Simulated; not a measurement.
# Structure of LiC₆

LiC₆ (space group P6/mmm, No. 191); a = 4.310 Å and c = 3.649 Å. This is the relaxed structure, by PBEsol.

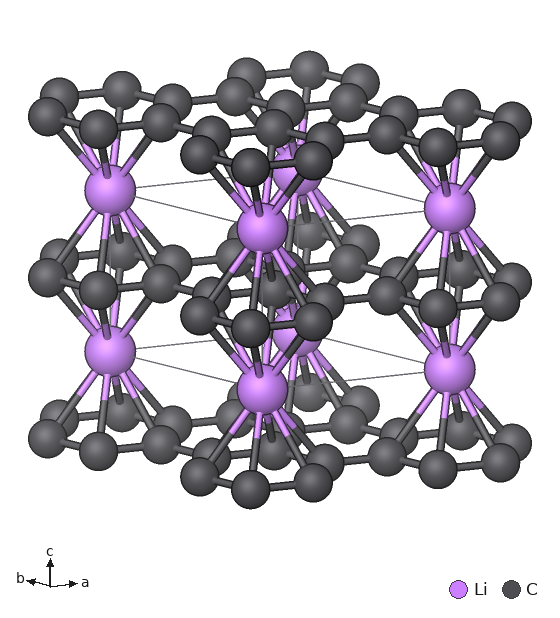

Thin lines mark the conventional cell. Atoms beyond the cell are drawn where they complete the neighbours of those inside.

**How many C atoms surround each Li, and how far away?** Twelve C, 2.32 Å away.

**And seen from C: to which atoms is it bound?** To three C and two Li.

The run says nothing on whether this crystal structure is the stable one.

Run time: 9 s on 4 threads of Arm Neoverse N1, shared host (cell relaxation, PBEsol, LiC6, 7 atoms, k-mesh 10×10×11, cutoff 420 eV).
